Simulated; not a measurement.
**SiO2: single-point calculation**

- system: SiO2 (9 atoms in the cell)
- method: DFT RPBE, scalar-relativistic, plane waves, PAW, no spin polarisation

The structure derives from an entry of the Crystallography Open Database. Figures and captions count atoms from 1; the log counts them from 0 in places.

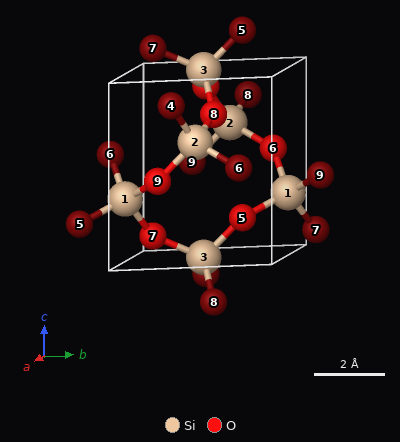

Figure 1. The structure (ball-and-stick view of the cell of the calculation, seen slightly off an axis; neighbours outside the cell are drawn fainter; atoms are numbered from 1 in the order of the input).

The input:
```yaml
crystal:
  lattice:
    - [4.9158, 0.0, 0.0]
    - [-2.4579, 4.2572076799, 0.0]
    - [0.0, 0.0, 5.4091]
  atoms:
    - { symbol: Si, position: [0.5303, 0.0, 0.3333333333] }
    - { symbol: Si, position: [0.0, 0.5303, 0.6666666667] }
    - { symbol: Si, position: [0.4697, 0.4697, 0.0] }
    - { symbol: O, position: [0.1462, 0.4142, 0.881] }
    - { symbol: O, position: [0.5858, 0.732, 0.2143333333] }
    - { symbol: O, position: [0.268, 0.8538, 0.5476666667] }
    - { symbol: O, position: [0.4142, 0.1462, 0.119] }
    - { symbol: O, position: [0.732, 0.5858, 0.7856666667] }
    - { symbol: O, position: [0.8538, 0.268, 0.4523333333] }
basis:
  ecutwfc: 420
kpoints:
  mp_grid: { grid: [6, 6, 4] }
hamiltonian:
  xc: rpbe
scf:
  occupations: { method: gaussian, width: 0.1 }
output:
  forces: true
  stress: true
  eigenvalues: true
```

Launch command:
```bash
dft run input.yaml --threads 2 --pin off --max-ram 5120MiB --backend cpu --events-out ev --progress --plain --runs-dir out
```

What the program printed:
```
Engine: dft, x86_64-unknown-linux-gnu
Pseudopotentials: kind: paw
Pseudopotential: Si, paw, valence charge 4, recommended cutoff 420 eV (normal), Si.paw
Pseudopotential: O, paw, valence charge 6, recommended cutoff 420 eV (normal), O.paw
Functional definition: RPBE
  parameter kappa = 0.804
  parameter beta = 0.06672455060314922
  exchange = rpbe_x(kappa = kappa, mu = beta*pi^2/3)
  correlation = pbe_c(beta = beta)
Crystal: 9 atoms, lattice volume = 113.199 Å³
Basis set: ecut = 420 eV, 2209 PW (Γ), exchange–correlation on 72×72×80 points (8 copies of the dense FFT grid, shifted against one another)
Bands: 33, of which v1, the nominal top of the filled ones, is band 24 counted from 1 (23 counted from 0)
Symmetry: 6 space group operations
Space group: P3121 (ITA 152), of the structure as read, at distance tolerance 4.8e-5 Å
k-points: 24 of 144 (time reversal used)
Non-local potential: Si, projectors of the file, l = 0: 2, l = 1: 2, l = 2: 2
Non-local potential: O, projectors of the file, l = 0: 2, l = 1: 2, l = 2: 1
PAW form: soft (Blöchl's): semilocal exchange-correlation on the pseudo side does not see the compensation charge
PAW frozen core: Si, regenerated for the run's functional, and the local potential with it (the file was generated under x = pbe(κ = 0.804, μ = 0.2195149727645171), c = pbe(β = 0.06672455060314922))
PAW frozen core: O, regenerated for the run's functional, and the local potential with it (the file was generated under x = pbe(κ = 0.804, μ = 0.2195149727645171), c = pbe(β = 0.06672455060314922))
PAW one-centre angular grid: Si, 110 points (default); XC on 64 Gauss nodes
PAW one-centre angular grid: O, 110 points (default); XC on 64 Gauss nodes
Initial density: superposition of atomic densities (neutral atoms: chi_scale 0, normalization atom), corrected by the library's trained network
Initial wavefunctions: pseudopotential atomic-orbital guess
Functional: x = rpbe, c = pbe(β = 0.06672455060314922)
SCF iter   1: F=—  HF=-5341.826787 eV  |F-HF|=—  |Δ(HF+E_count)|=         —  Δρ=3.27e-3  dr2=9.76e-3  ethr=1.77e-3  ⟨swp⟩=6.8  Hψ=4385  notcnv=0  defer=6
preconditioner: auto → Resta (q_TF=auto, 2.365 Å⁻¹)  ε∞=3.0  [insulator: Δε(μ)=6.250 eV  Ē_g=17.260 eV  σ=0.100 eV  W_gap=1.00  n_scr=22 (ndim 8)  ℏωp=24.2 eV  f_vac=0.113  D(μ)=0.00/eV (n_scr^D=0)  ε∞_Penn≈3.0]
SCF iter   2: F=—  HF=-5341.827334 eV  |F-HF|=—  |Δ(HF+E_count)|=   5.47e-4  Δρ=1.70e-3  dr2=1.58e-3  ethr=2.03e-5  ⟨swp⟩=2.9  Hψ=1629  notcnv=0  defer=7
SCF iter   3: F=—  HF=-5341.828012 eV  |F-HF|=—  |Δ(HF+E_count)|=   6.78e-4  Δρ=4.77e-4  dr2=2.44e-4  ethr=3.30e-6  ⟨swp⟩=1.1  Hψ=763  notcnv=0  defer=2
automatic band count: iteration 3 solves 32 bands in place of 33: the levels show a gap, and the empty bands left out lie too high to hold charge; the band table lists the bands solved (type scf.n_extra_bands for more)
SCF iter   4: F=—  HF=-5341.828104 eV  |F-HF|=—  |Δ(HF+E_count)|=   9.22e-5  Δρ=8.72e-5  dr2=9.72e-6  ethr=5.09e-7  ⟨swp⟩=2.9  Hψ=1407  notcnv=0  defer=2
SCF iter   5: F=—  HF=-5341.828098 eV  |F-HF|=—  |Δ(HF+E_count)|=   6.04e-6  Δρ=2.17e-5  dr2=4.95e-7  ethr=2.03e-8  ⟨swp⟩=2.0  Hψ=1231  notcnv=0  defer=2
SCF iter   6: F=-5341.828100 eV  HF=-5341.828099 eV  |F-HF|=6.47e-8  |Δ(HF+E_count)|=   9.95e-7  Δρ=3.73e-6  dr2=1.19e-8  ethr=2.08e-10  ⟨swp⟩=10.1  Hψ=3678  notcnv=0
SCF 1 converged in 6 iterations: F = -5341.828100 eV  dr2 = 1.19e-8
  greatest PAW one-centre occupation: 0.866 electrons in one spin orbital (limit 2), on the O atom at site 8 (counted from 0), in its partial waves of l = 0
```

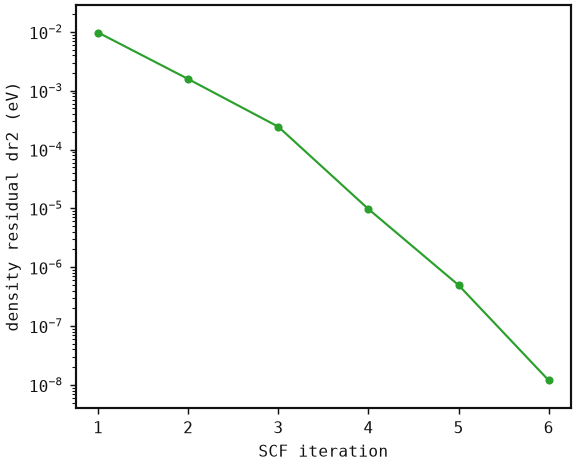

Figure 2. Convergence of the self-consistent field: density residual dr2 against the SCF iteration. The residual falls at every step.

```
SCF converged after 6 iterations
Free energy (F): -5341.828100 eV
Harris-Foulkes:  -5341.828099 eV  (|F-HF|=6.47e-8)
Internal energy: -5341.828100 eV  (E = F + TS)
E sigma→0 (E₀):  -5341.828100 eV
Fermi energy:    5.799684 eV
--- Per-component energies (eV) ---
  E_band       = -198.894980
  E_kinetic    = 1214.691513
  E_local      = -2959.222979  (includes V_loc(G=0)·N_el)
  E_nonlocal   = 354.604595
  E_hartree    = 1065.830992
  E_xc         = -617.441355
  E_vxc        = -714.548913  (∫ρ·V_xc dr)
  E_paw        = -2511.134123  (= ΣΔE_a)
  E_vpaw       = -226.095854  (= ΣTr[D̂ρ^β])
  E_aug_tail   = 0.015517  (compensation charges beyond the density's cutoff)
  E_ewald      = -1888.974903
  E_core_change = -0.197357  (= ΣΔE_core)
  E_smearing   = -0.000000  (= −TS)
  E_closure    = 0.000000  (closes the sum)
  Σ components = -5341.828100   (vs F -5341.828100, Δ=0.00e0)
--- Forces (eV/Å), atoms counted from 1 ---
  atom   1  Si    -0.02992937     0.00000000    -0.00000000
  atom   2  Si     0.01496469    -0.02591960     0.00000000
  atom   3  Si     0.01496469     0.02591960    -0.00000000
  atom   4  O     -0.20812428    -0.40820238     0.23295837
  atom   5  O      0.45757577     0.02386027     0.23295837
  atom   6  O     -0.24945149     0.38434210     0.23295837
  atom   7  O     -0.24945149    -0.38434210    -0.23295837
  atom   8  O     -0.20812428     0.40820238    -0.23295837
  atom   9  O      0.45757577    -0.02386027    -0.23295837
  max |Σ_I F_I| component: 5.90e-17 eV/Å
--- Stress (GPa, compression-positive) ---
       10.558718      -0.000000       0.000000
       -0.000000      10.558718       0.000000
        0.000000       0.000000      10.669658
  P = ⅓ Tr σ = 10.5957 GPa (105.957 kbar)
--- Band table (eV; the first three rows and the last of 24) ---
  k-point 0: bands = ["-16.8100", "-15.2976", "-15.2976", "-14.6636", "-14.6272", "-14.6272", "-5.5198", "-5.5198", "-2.7060", "-2.6672", "-2.5107", "-2.5107", "-0.2257", "-0.2257", "0.0060", "0.2478", "1.2068", "1.2068", "1.2328", "1.6954", "1.6954", "2.0068", "2.3777", "2.3777", "8.9127", "12.1916", "12.1916", "12.6467", "12.6467", "13.8974", "14.5638", "15.1468"]
  k-point 1: bands = ["-16.6895", "-15.8485", "-14.8486", "-14.6614", "-14.6436", "-14.6104", "-6.3099", "-4.4894", "-2.9335", "-2.7929", "-2.7396", "-2.1349", "-0.2946", "-0.0033", "0.0843", "0.4389", "0.9378", "1.0974", "1.1863", "1.2143", "1.6310", "2.1572", "2.4618", "2.5925", "9.5049", "12.0009", "12.1455", "12.1888", "13.0927", "13.6525", "14.1627", "15.0723"]
  k-point 2: bands = ["-16.3483", "-16.3483", "-14.6712", "-14.6550", "-14.6550", "-14.6031", "-6.6083", "-3.5359", "-3.5359", "-2.8686", "-2.8686", "-1.9322", "-0.0136", "-0.0136", "0.0629", "0.7049", "0.7049", "0.8725", "0.8725", "1.1605", "1.5025", "2.4726", "2.4726", "2.5934", "10.8511", "10.8511", "11.9836", "12.5862", "12.5862", "13.5666", "14.5530", "14.5530"]
  k-point 23: bands = ["-16.2321", "-15.6029", "-15.6029", "-14.7474", "-14.6802", "-14.6802", "-4.9742", "-4.9742", "-3.8229", "-2.4045", "-2.4045", "-2.2589", "-0.5593", "-0.1011", "-0.1011", "0.7427", "0.7427", "0.7521", "1.7194", "1.7555", "1.7555", "1.9268", "2.1061", "2.1061", "11.8004", "12.7060", "12.7060", "12.9916", "12.9916", "13.2130", "13.8740", "13.8740"]
```

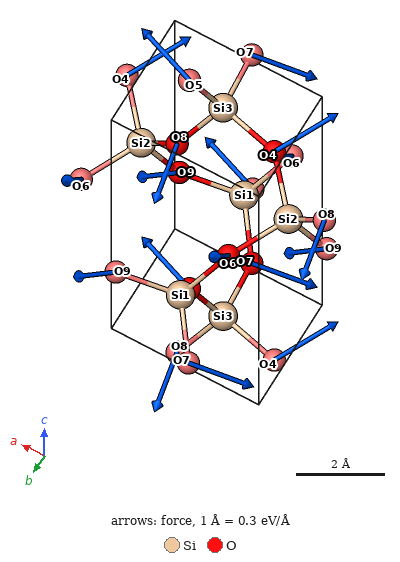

Figure 3. Forces on the atoms as blue arrows (ball-and-stick view of the cell of the calculation, seen at an oblique angle; neighbours outside the cell are drawn fainter; atoms are numbered from 1 in the order of the input); the smallest are left out. The largest act on all 6 O atoms (0.51 eV/Å). The geometry is not a stationary point of this energy.

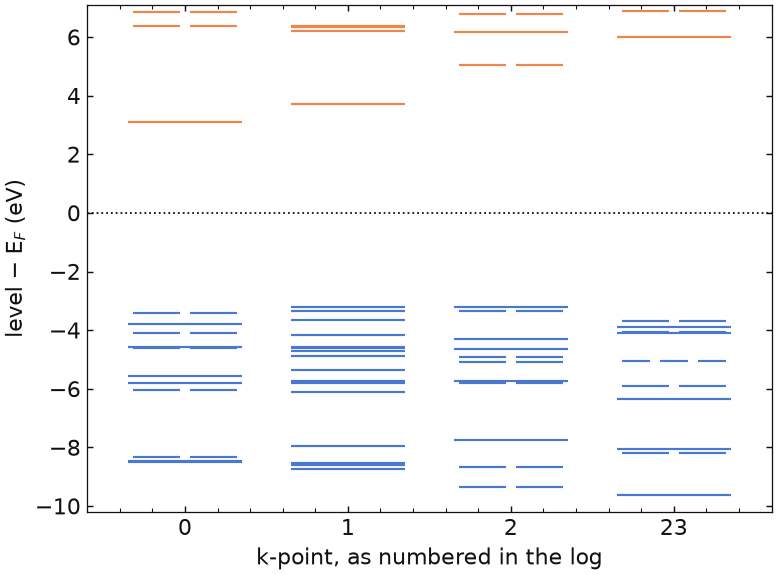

Figure 4. Kohn–Sham levels near the Fermi level (dotted) at the few k-points that the log prints; levels within 0.02 eV of each other stand side by side. Among these points the highest filled and lowest empty levels are 6.32 eV apart; the gap on the full mesh, 6.23 eV, has an edge at a point that isn't printed.

Key numbers:

| quantity | value |
| --- | --- |
| outcome | converged |
| space group (tolerance 0.01 Å) | P3₁21 (152) |
| electrons treated | 48 |
| free energy | −5341.8281 eV |
| Fermi energy | 5.800 eV |
| gap on the k-point mesh | 6.23 eV |
| pressure | 10.60 GPa |
| largest force (length of the vector) | 0.514 eV/Å |
| hardware | 2 threads of Intel Xeon (Granite Rapids), 32 GiB of memory available, shared host |
| wall time | 1.9 s (CPU time 3.7 s) |
| peak memory | 0.41 GiB |

The cell is under a pressure of 10.6 GPa at this level, so it is not at its equilibrium volume.
